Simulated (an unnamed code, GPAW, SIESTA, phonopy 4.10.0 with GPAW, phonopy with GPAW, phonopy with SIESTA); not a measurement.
# YB6 (Pm-3m): modes at Γ in several programs

Wanted: relaxed cell and Γ modes of YB6 (Pm-3m), from more than one program.

Method: DFT LDA, scalar-relativistic, plane waves, GPAW PAW setups (first level), in GPAW 26.7.0.

The database entry behind the starting cell differs from later determinations by our own check (about 0.3 % long, ideal inner coordinate), so it need not match the best structure at ambient conditions.

## (1) The structure

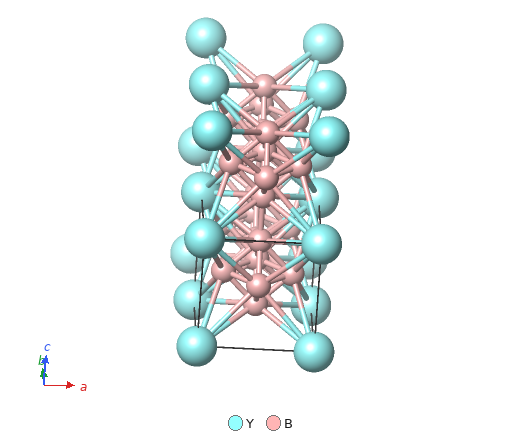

The starting structure, seen slightly off an axis (yttrium teal, boron pink). 1×2×2 cells are drawn. Some periodic images of atoms are drawn too.

Structure file:

```cif
data_structure
_symmetry_space_group_name_H-M 'P 1'
_symmetry_Int_Tables_number 1
_cell_length_a 4.1130
_cell_length_b 4.1130
_cell_length_c 4.1130
_cell_angle_alpha 90.000
_cell_angle_beta 90.000
_cell_angle_gamma 90.000
_cell_volume 69.58
loop_
_atom_site_label
_atom_site_type_symbol
_atom_site_fract_x
_atom_site_fract_y
_atom_site_fract_z
_atom_site_occupancy
Y1 Y 0.00000 0.00000 0.00000 1
B2 B 0.20700 0.50000 0.50000 1
B3 B 0.50000 0.20700 0.50000 1
B4 B 0.79300 0.50000 0.50000 1
B5 B 0.50000 0.79300 0.50000 1
B6 B 0.50000 0.50000 0.20700 1
B7 B 0.50000 0.50000 0.79300 1
```

## (2) A first look

A cheap run with smearing and empty bands tells whether the crystal has a gap, which sets the smearing width and the k meshes later on.

This step: DFT LDA, scalar-relativistic, plane waves, PAW (unnamed code).

Contents of input.yaml:

```yaml
crystal:
  lattice:
    - [4.113, 0.0, 0.0]
    - [0.0, 4.113, 0.0]
    - [0.0, 0.0, 4.113]
  atoms:
    - { symbol: "Y", position: [0.0, 0.0, 0.0] }
    - { symbol: B, position: [0.207, 0.5, 0.5] }
    - { symbol: B, position: [0.5, 0.207, 0.5] }
    - { symbol: B, position: [0.793, 0.5, 0.5] }
    - { symbol: B, position: [0.5, 0.793, 0.5] }
    - { symbol: B, position: [0.5, 0.5, 0.207] }
    - { symbol: B, position: [0.5, 0.5, 0.793] }
kpoints:
  mp_grid: { grid: [4, 4, 4] }
hamiltonian:
  xc: lda
scf:
  occupations: { method: gaussian, width: 0.1 }
output:
  forces: true
  stress: true
  eigenvalues: true
```

The run is started by

```
$ dft run input.yaml --threads 4 --pin off --max-ram 9216MiB --backend cpu --events-out ev --progress --plain --runs-dir out
```

Numbers of over 12 decimals in the logs are rounded to 6 here.

Output:

```text
Engine: dft, x86_64-unknown-linux-gnu
Pseudopotentials: kind: paw
Pseudopotential: Y, paw, valence charge 11, recommended cutoff 420 eV (normal), Y.paw
Pseudopotential: B, paw, valence charge 3, recommended cutoff 420 eV (normal), B.paw
Functional definition: SPW92
  exchange = slater_x
  correlation = pw_c
Crystal: 7 atoms, lattice volume = 69.579 Å³
Basis set: ecut = 420 eV, 1357 PW (Γ)
Bands: 22, of which v1, the nominal top of the filled ones, is band 15 counted from 1 (14 counted from 0)
Symmetry: 48 space group operations
Space group: Pm-3m (ITA 221), of the structure as read, at distance tolerance 4.1e-5 Å
k-points: 10 of 64
Non-local potential: Y, projectors of the file, l = 0: 3, l = 1: 2, l = 2: 2, l = 3: 1
Non-local potential: B, projectors of the file, l = 0: 2, l = 1: 2, l = 2: 1
PAW form: soft (Blöchl's): semilocal exchange-correlation on the pseudo side does not see the compensation charge
[...]
atom   2  B     -1.86184667     0.00000000     0.00000000
  atom   3  B     -0.00000000    -1.86184667     0.00000000
  atom   4  B      1.86184667    -0.00000000     0.00000000
  atom   5  B      0.00000000     1.86184667    -0.00000000
  atom   6  B     -0.00000000    -0.00000000    -1.86184667
  atom   7  B      0.00000000     0.00000000     1.86184667
  max |Σ_I F_I| component: 4.41e-16 eV/Å
--- Stress (GPa, compression-positive) ---
       -6.286864      -0.000000       0.000000
       -0.000000      -6.286864       0.000000
        0.000000      -0.000000      -6.286864
  P = ⅓ Tr σ = -6.2869 GPa (-62.869 kbar)
--- Band table (eV; the first three rows and the last of 10) ---
  k-point 0: bands = [... 11 lower, 8.8382, 8.8382, 8.8382, 12.1409, 12.1409, 12.5422, 12.5422, 12.5422, ... 2 higher]
  k-point 1: bands = [... 11 lower, 7.8470, 7.8470, 9.0857, 9.8182, 12.6445, 12.7915, 12.7915, 13.2193, ... 2 higher]
  k-point 2: bands = [... 11 lower, 7.1527, 7.8915, 8.6795, 9.4046, 12.2518, 12.2518, 12.5303, 13.1045, ... 2 higher]
  k-point 9: bands = [... 11 lower, 8.5318, 8.5318, 8.5318, 13.5989, 13.8033, 13.8033, 14.1120, 14.1120, ... 2 higher]
[key lines of the parts left out:]
SCF converged after 6 iterations
Free energy (F): -4646.780930 eV
Fermi energy:    11.140491 eV
```

Run time: 0.32 s. Hardware: 4 threads of Intel Xeon Platinum 8559C (Emerald Rapids), shared host; peak memory 0.38 GiB; 0.76 s of CPU time.

Numbers from this step:

| Quantity | Value |
| --- | --- |
| pressure | -6.287 GPa |
| volume per atom | 9.940 Å³ |
| gap on the k-mesh | 0 eV |

No gap opens on this mesh, so smearing is kept; the start stands at -6.3 GPa.

## (3) Relaxing the cell, GPAW LDA

A level has its own equilibrium cell, which is sought here; levels that aren't relaxed below take the first one's cell. Plane waves don't move with the atoms and converge with the cutoff; the PAW setups add fixed atomic parts.

This step: DFT LDA, scalar-relativistic, plane waves, GPAW PAW setups (GPAW 26.7.0).

Contents of relax.py:

```python
import os
import numpy as np
from ase.io import read, write
from gpaw import GPAW, PW, FermiDirac
from ase.constraints import FixSymmetry
from ase.optimize import BFGS
from ase.filters import FrechetCellFilter

def calculator(label):
    return GPAW(mode=PW(850), xc='LDA', kpts={'size': (10, 10, 10), 'gamma': True}, occupations=FermiDirac(0.1),
                convergence={'forces': 1e-4, 'density': 1e-7}, maxiter=200, txt=label + '.txt')

atoms = read('POSCAR')
atoms.set_constraint(FixSymmetry(atoms, symprec=1e-3))
atoms.calc = calculator('relax')
opt = BFGS(FrechetCellFilter(atoms), trajectory='relax.traj')
if not opt.run(fmax=0.002, steps=80):
    raise RuntimeError('relaxation not converged')
print('cell', atoms.cell.cellpar().round(4), 'volume per atom', round(atoms.get_volume() / len(atoms), 4))
```

Contents of POSCAR:

```
Y  B 
 1.0000000000000000
     4.1130000000000004    0.0000000000000000    0.0000000000000000
     0.0000000000000000    4.1130000000000004    0.0000000000000000
     0.0000000000000000    0.0000000000000000    4.1130000000000004
 Y   B  
   1   6
Direct
  0.0000000000000000  0.0000000000000000  0.0000000000000000
  0.2070000000000000  0.5000000000000000  0.5000000000000000
  0.5000000000000000  0.2070000000000000  0.5000000000000000
  0.7929999999999999  0.5000000000000000  0.5000000000000000
  0.5000000000000000  0.7929999999999999  0.5000000000000000
  0.5000000000000000  0.5000000000000000  0.2070000000000000
  0.5000000000000000  0.5000000000000000  0.7929999999999999
```

The run is started by

```
$ mpirun -n 4 gpaw python relax.py
```

Output:

```text
[clock times left out]
Step          Energy          fmax
BFGS:    0      -52.718474        1.971233
BFGS:    1      -52.905558        0.542482
BFGS:    2      -52.919795        0.514905
BFGS:    3      -52.964313        0.485418
BFGS:    4      -52.991852        0.449321
BFGS:    5      -53.002312        0.120886
BFGS:    6      -53.002919        0.011385
BFGS:    7      -53.002954        0.000282
cell [ 4.0383  4.0383  4.0383 90.     90.     90.    ] volume per atom 9.4077
cell [ 4.0383  4.0383  4.0383 90.     90.     90.    ] volume per atom 9.4077
cell [ 4.0383  4.0383  4.0383 90.     90.     90.    ] volume per atom 9.4077
cell [ 4.0383  4.0383  4.0383 90.     90.     90.    ] volume per atom 9.4077
```

The steps of the relaxation:

```
step  energy less that of the first step (eV)  largest force (eV/Å)  volume (Å³)
   1                                   0.0000                1.9712        69.58
   2                                  -0.1871                0.1352        69.40
   3                                  -0.2013                0.0678        69.14
   4                                  -0.2458                0.4896        67.80
   5                                  -0.2734                0.4561        66.54
   6                                  -0.2838                0.1231        65.81
   7                                  -0.2844                0.0116        65.83
   8                                  -0.2845                0.0000        65.85
```

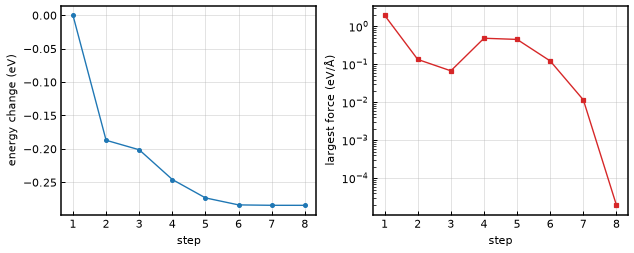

Energy and largest force along the relaxation.

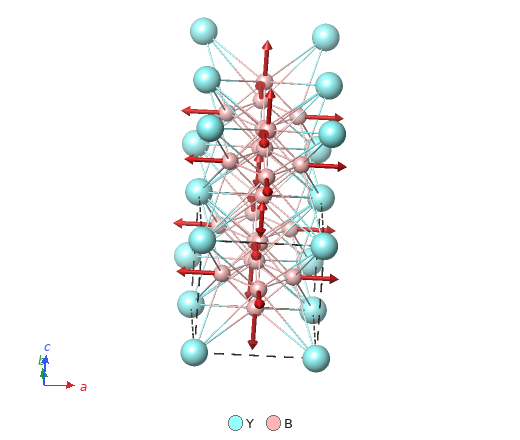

Displacements in the relaxation, exaggerated, measured against the changing cell; the longest in the cell stands for 0.03 Å. 1×2×2 cells are drawn. Some periodic images of atoms are drawn too.

```
conventional cell, symmetrised  before  after  change
                         a (Å)   4.113  4.038  -1.8 %
                         b (Å)   4.113  4.038  -1.8 %
                         c (Å)   4.113  4.038  -1.8 %
              volume (Å³/atom)    9.94   9.41  -5.4 %
```

The atoms that moved most (Å, as changes of fractional coordinates times the final cell):

```
atom      dx      dy      dz  length
  B2  -0.032   0.000   0.000   0.032
  B3   0.000  -0.032   0.000   0.032
  B6   0.000   0.000  -0.032   0.032
  B4   0.032   0.000   0.000   0.032
  B7   0.000   0.000   0.032   0.032
  B5   0.000   0.032   0.000   0.032
```

The relaxed structure:

```cif
data_structure
_symmetry_space_group_name_H-M 'P 1'
_symmetry_Int_Tables_number 1
_cell_length_a 4.0383
_cell_length_b 4.0383
_cell_length_c 4.0383
_cell_angle_alpha 90.000
_cell_angle_beta 90.000
_cell_angle_gamma 90.000
_cell_volume 65.85
loop_
_atom_site_label
_atom_site_type_symbol
_atom_site_fract_x
_atom_site_fract_y
_atom_site_fract_z
_atom_site_occupancy
Y1 Y 0.00000 0.00000 0.00000 1
B2 B 0.19895 0.50000 0.50000 1
B3 B 0.50000 0.19895 0.50000 1
B4 B 0.80105 0.50000 0.50000 1
B5 B 0.50000 0.80105 0.50000 1
B6 B 0.50000 0.50000 0.19895 1
B7 B 0.50000 0.50000 0.80105 1
```

Worked out from the results:

```
volume per atom : 9.408 Å³
```

The cutoff is raised for this step, since the stress converges more slowly than the forces and a low one would shrink the cell.

## (4) Forces on displaced atoms, GPAW LDA (own cell)

At the zone centre all cells move alike, so single atoms of the unit cell are moved, by 0.02 Å along the few directions that symmetry leaves unlike.

Contents of forces.py:

```python
import os
import numpy as np
from ase.io import read, write
from gpaw import GPAW, PW, FermiDirac
from glob import glob
from ase.parallel import parprint, world

def calculator(label):
    return GPAW(mode=PW(600), xc='LDA', kpts={'size': (10, 10, 10), 'gamma': True}, occupations=FermiDirac(0.1),
                convergence={'forces': 1e-4, 'density': 1e-7}, maxiter=200, txt=label + '.txt')

forces = []
for name in sorted(glob('POSCAR-*')):
    atoms = read(name, format='vasp')
    atoms.calc = calculator(name.replace('POSCAR', 'disp'))
    forces.append(atoms.get_forces())
    parprint(name, 'energy', round(atoms.get_potential_energy(), 6), 'eV  largest force', round(float(abs(forces[-1]).max()), 5), 'eV/A', flush=True)
if world.rank == 0:
    np.save('forces.npy', np.array(forces))
```

Contents of POSCAR:

```
Y  B 
 1.0000000000000000
     4.0382572999999988    0.0000000000000000    0.0000000000000000
     0.0000000000000000    4.0382572999999988    0.0000000000000000
     0.0000000000000000    0.0000000000000000    4.0382572999999988
 Y   B  
   1   6
Direct
  0.0000000000000000  0.0000000000000000  0.0000000000000000
  0.1989531000000000  0.5000000000000000  0.5000000000000000
  0.5000000000000000  0.1989531000000000  0.5000000000000000
  0.8010469000000000  0.5000000000000000  0.5000000000000000
  0.5000000000000000  0.8010469000000000  0.5000000000000000
  0.5000000000000000  0.5000000000000000  0.1989531000000000
  0.5000000000000000  0.5000000000000000  0.8010469000000000
```

Contents of displace.py:

```python
import phonopy
from phonopy.interface.calculator import read_crystal_structure, write_supercells_with_displacements

cell, info = read_crystal_structure('POSCAR', interface_mode='vasp')
ph = phonopy.Phonopy(cell, supercell_matrix=[1, 1, 1], primitive_matrix='P')
ph.generate_displacements(distance=0.02)
write_supercells_with_displacements('vasp', ph.supercell, ph.supercells_with_displacements)
ph.save('phonopy_disp.yaml')
print(len(ph.supercells_with_displacements), 'displaced supercells of', len(ph.supercell), 'atoms')
```

The run is started by

```
$ python displace.py
$ mpirun -n 4 gpaw python forces.py
```

Output:

```text
POSCAR-001 energy -52.927356 eV  largest force 0.03431 eV/A
POSCAR-002 energy -52.921866 eV  largest force 0.62066 eV/A
POSCAR-003 energy -52.921949 eV  largest force 0.61885 eV/A
```

Numbers from this step:

- net force left over, by displaced cell: 0, 1.00e-5, 1.00e-5 eV/Å

The largest force components lie between 0.034 and 0.62 eV/Å. The forces are taken at 600 eV, well under the cutoff of the relaxation, so they carry a larger basis error.

## (5) Force constants by phonopy, GPAW LDA (own cell)

Forces over shifts give the constants, symmetry fills in the rest, and the drift of the forces is removed so that the acoustic modes vanish at Γ.

Contents of phonons.py:

```python
import numpy as np
import phonopy

ph = phonopy.load('phonopy_disp.yaml', produce_fc=False, is_nac=False)
f = np.load('forces.npy')
ph.forces = f - f.mean(axis=1, keepdims=True)
ph.produce_force_constants()
ph.symmetrize_force_constants()
ph.run_qpoints([[0, 0, 0]])
print('THz', np.round(ph.qpoints.frequencies[0], 3))
ph.set_irreps([0, 0, 0], degeneracy_tolerance=0.05)
ph.show_irreps()
```

The run is started by

```
$ python phonons.py
```

Output:

```text
THz [-0.     0.     0.     3.321  3.321  3.321 16.005 16.005 16.005 16.666
 16.666 16.666 22.208 22.208 22.208 27.038 27.038 27.038 37.062 37.062
 41.849]

-------------------------------
  Irreducible representations
-------------------------------
q-point: [0. 0. 0.]
Point group: m-3m
Point group at q-point: m-3m

Original rotation matrices:

     1         2         3         4         5         6
 --------  --------  --------  --------  --------  --------
  1  0  0  -1  0  0   0 -1  0   0  1  0  -1  0  0   1  0  0
  0  1  0   0 -1  0   1  0  0  -1  0  0   0 -1  0   0  1  0
  0  0  1   0  0 -1   0  0  1   0  0 -1   0  0  1   0  0 -1

     7         8         9        10        11        12
 --------  --------  --------  --------  --------  --------
  0  1  0   0 -1  0   1  0  0  -1  0  0   0 -1  0   0  1  0
 -1  0  0   1  0  0   0 -1  0   0  1  0  -1  0  0   1  0  0
  0  0  1   0  0 -1   0  0 -1   0  0  1   0  0 -1   0  0  1

    13        14        15        16        17        18
 --------  --------  --------  --------  --------  --------
 -1  0  0   1  0  0   0  1  0   0 -1  0   0  0  1   0  0 -1
  0  1  0   0 -1  0   1  0  0  -1  0  0   1  0  0  -1  0  0
  0  0 -1   0  0  1   0  0 -1   0  0  1   0  1  0   0 -1  0

    19        20        21        22        23        24
 --------  --------  --------  --------  --------  --------
  0  0  1   0  0 -1   0  0  1   0  0 -1   0  0  1   0  0 -1
  0 -1  0   0  1  0  -1  0  0   1  0  0   0  1  0   0 -1  0
  1  0  0  -1  0  0   0 -1  0   0  1  0  -1  0  0   1  0  0

    25        26        27        28        29        30
 --------  --------  --------  --------  --------  --------
  0  0 -1   0  0  1   0  0 -1   0  0  1   0  0 -1   0  0  1
  1  0  0  -1  0  0   0 -1  0   0  1  0  -1  0  0   1  0  0
  0 -1  0   0  1  0  -1  0  0   1  0  0   0  1  0   0 -1  0

    31        32        33        34        35        36
 --------  --------  --------  --------  --------  --------
  0  0 -1   0  0  1   0  1  0   0 -1  0   1  0  0  -1  0  0
[...]
37        38        39        40        41        42
 --------  --------  --------  --------  --------  --------
[...]
43        44        45        46        47        48
 --------  --------  --------  --------  --------  --------
[...]
Transformation matrix:

 1.000  0.000  0.000
 0.000  1.000  0.000
 0.000  0.000  1.000

Rotation matrices after transformation matrix:

     E         i        C4        S4       C4^2       sgh
 --------  --------  --------  --------  --------  --------
[...]
C4        S4       C4^2       sgh       C2        sgd
 --------  --------  --------  --------  --------  --------
[...]
C4^2       sgh       C2        sgd       C3        S6
 --------  --------  --------  --------  --------  --------
[...]
C2        sgd       C3        S6        C4        S4
 --------  --------  --------  --------  --------  --------
[...]
C3        S6        C2        sgd       C3        S6
 --------  --------  --------  --------  --------  --------
[...]
C4        S4        C3        S6        C4        S4
 --------  --------  --------  --------  --------  --------
[...]
0  1  0   0 -1  0   0  0  1   0  0 -1   0  0  1   0  0 -1
  1  0  0  -1  0  0   1  0  0  -1  0  0   0 -1  0   0  1  0

    C3        S6        C2        sgd       C3        S6
 --------  --------  --------  --------  --------  --------
  0 -1  0   0  1  0  -1  0  0   1  0  0   0 -1  0   0  1  0
  0  0  1   0  0 -1   0  0  1   0  0 -1   0  0 -1   0  0  1
 -1  0  0   1  0  0   0  1  0   0 -1  0   1  0  0  -1  0  0

    C2        sgd       C3        S6        C4        S4
 --------  --------  --------  --------  --------  --------
 -1  0  0   1  0  0   0  1  0   0 -1  0   1  0  0  -1  0  0
  0  0 -1   0  0  1   0  0 -1   0  0  1   0  0 -1   0  0  1
  0 -1  0   0  1  0  -1  0  0   1  0  0   0  1  0   0 -1  0

Character table:

  1 (  -0.000): T1u
    ( 3,   0.0) ( 3, 180.0) ( 1,   0.0) ( 1, 180.0) ( 1, 180.0) ( 1,   0.0)
    ( 1,   0.0) ( 1, 180.0) ( 1, 180.0) ( 1,   0.0) ( 1, 180.0) ( 1,   0.0)
    ( 1, 180.0) ( 1,   0.0) ( 1, 180.0) ( 1,   0.0) ( 0,   0.0) ( 0,   0.0)
    ( 1, 180.0) ( 1,   0.0) ( 0,   0.0) ( 0,   0.0) ( 1,   0.0) ( 1, 180.0)
    ( 0,   0.0) ( 0,   0.0) ( 1, 180.0) ( 1,   0.0) ( 0,   0.0) ( 0,   0.0)
    ( 1,   0.0) ( 1, 180.0) ( 0,   0.0) ( 0,   0.0) ( 1,   0.0) ( 1, 180.0)
    ( 0,   0.0) ( 0,   0.0) ( 1, 180.0) ( 1,   0.0) ( 0,   0.0) ( 0,   0.0)
    ( 1, 180.0) ( 1,   0.0) ( 0,   0.0) ( 0,   0.0) ( 1,   0.0) ( 1, 180.0)

  4 (   3.321): T1u
    ( 3,   0.0) ( 3, 180.0) ( 1,   0.0) ( 1, 180.0) ( 1, 180.0) ( 1,   0.0)
    ( 1,   0.0) ( 1, 180.0) ( 1, 180.0) ( 1,   0.0) ( 1, 180.0) ( 1,   0.0)
    ( 1, 180.0) ( 1,   0.0) ( 1, 180.0) ( 1,   0.0) ( 0,   0.0) ( 0,   0.0)
    ( 1, 180.0) ( 1,   0.0) ( 0,   0.0) ( 0,   0.0) ( 1,   0.0) ( 1, 180.0)
    ( 0,   0.0) ( 0,   0.0) ( 1, 180.0) ( 1,   0.0) ( 0,   0.0) ( 0,   0.0)
    ( 1,   0.0) ( 1, 180.0) ( 0,   0.0) ( 0,   0.0) ( 1,   0.0) ( 1, 180.0)
    ( 0,   0.0) ( 0,   0.0) ( 1, 180.0) ( 1,   0.0) ( 0,   0.0) ( 0,   0.0)
    ( 1, 180.0) ( 1,   0.0) ( 0,   0.0) ( 0,   0.0) ( 1,   0.0) ( 1, 180.0)

  7 (  16.005): T2u
[...]
10 (  16.666): T1g
[...]
13 (  22.208): T2g
[...]
16 (  27.038): T1u
[...]
19 (  37.062): Eg
[...]
21 (  41.849): A1g
    ( 1,   0.0) ( 1,   0.0) ( 1,   0.0) ( 1,   0.0) ( 1,   0.0) ( 1,   0.0)
    ( 1,   0.0) ( 1,   0.0) ( 1,   0.0) ( 1,   0.0) ( 1,   0.0) ( 1,   0.0)
    ( 1,   0.0) ( 1,   0.0) ( 1,   0.0) ( 1,   0.0) ( 1,   0.0) ( 1,   0.0)
    ( 1,   0.0) ( 1,   0.0) ( 1,   0.0) ( 1,   0.0) ( 1,   0.0) ( 1,   0.0)
    ( 1,   0.0) ( 1,   0.0) ( 1,   0.0) ( 1,   0.0) ( 1,   0.0) ( 1,   0.0)
    ( 1,   0.0) ( 1,   0.0) ( 1,   0.0) ( 1,   0.0) ( 1,   0.0) ( 1,   0.0)
    ( 1,   0.0) ( 1,   0.0) ( 1,   0.0) ( 1,   0.0) ( 1,   0.0) ( 1,   0.0)
    ( 1,   0.0) ( 1,   0.0) ( 1,   0.0) ( 1,   0.0) ( 1,   0.0) ( 1,   0.0)
```

Numbers from this step:

- highest optical zone-centre mode (no LO-TO term): 1396 cm⁻¹
- lowest optical zone-centre mode: 110.8 cm⁻¹

No LO-TO term; unit eigenvectors of the mass-weighted matrix. The modes at Γ (shares of kinetic energy by element, %):

```
mode  frequency (cm⁻¹)  symmetry  Y %  B %
   1               0.0       T1u   58   42
   2               0.0       T1u   58   42
   3               0.0       T1u   58   42
   4             110.8       T1u   42   58
   5             110.8       T1u   42   58
   6             110.8       T1u   42   58
   7             533.9       T2u    0  100
   8             533.9       T2u    0  100
   9             533.9       T2u    0  100
  10             555.9       T1g    0  100
  11             555.9       T1g    0  100
  12             555.9       T1g    0  100
  13             740.8       T2g    0  100
  14             740.8       T2g    0  100
  15             740.8       T2g    0  100
  16             901.9       T1u    0  100
  17             901.9       T1u    0  100
  18             901.9       T1u    0  100
  19            1236.3        Eg    0  100
  20            1236.3        Eg    0  100
  21            1395.9       A1g    0  100
```

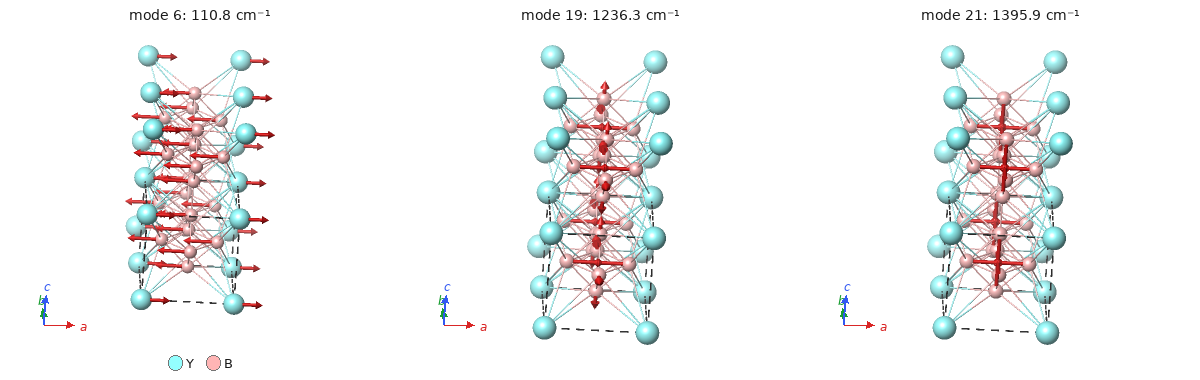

Displacement patterns of modes 6, 19 and 21 at Γ; arrows are exaggerated. 1×2×2 cells are drawn. Some periodic images of atoms are drawn too.

The lowest optical mode at Γ lies at 111 cm⁻¹.

(Part 1 of 2 ends here.)

[Host names and launcher messages were left out of these logs when they were recorded.]

[Logs are printed without paths, hosts, clocks, repeated set-up lines and the standing remarks that a program may print on its own settings, such as how far it seeks lower states.]

[Hosts, paths, dates, database ids (printed as entryN), source tags and the programs' standing remarks are cut or masked in the printed files.]
